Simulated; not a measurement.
# Relaxation around an O vacancy in In₂O₃

An O vacancy in In₂O₃, a crystal with space group R3̄c: charge state +1, in a supercell of 79 atoms whose total spin moment was set to 1 μB. The atoms were relaxed with r²SCAN.

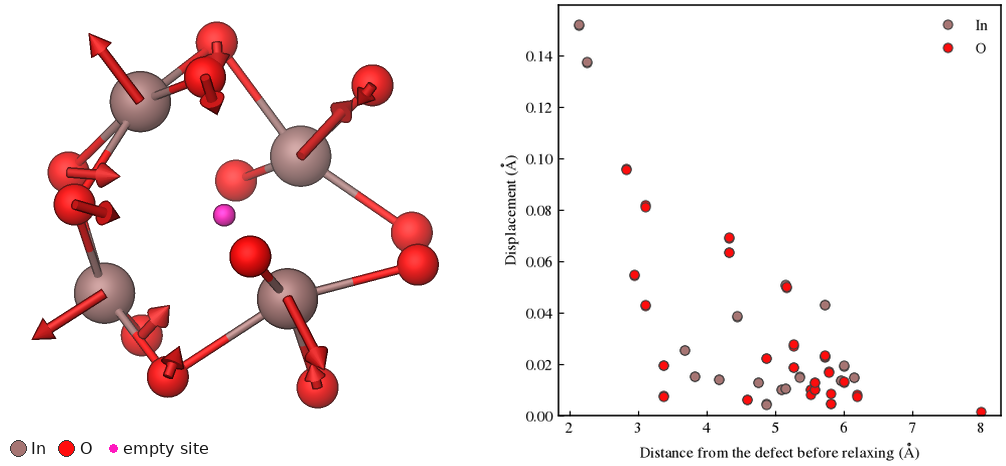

Left: the surroundings of the defect before relaxing, with arrows 10 times as long as the displacements. Right: how far each atom moves.

The nearest neighbours of the empty site are four In. Their distance from it grows from 2.19 to 2.34 Å on average. The largest displacement is 0.15 Å; beyond 5.5 Å, half the shortest distance between a defect and its periodic image, no atom moves by more than 0.05 Å.

Measured cost: 3.7 min on 8 threads of Arm Neoverse V2, shared host (relaxation of atoms, r2SCAN, spin-polarised, In32O47, 79 atoms, charge +1, k-mesh 1×1×1, cutoff 500 eV).
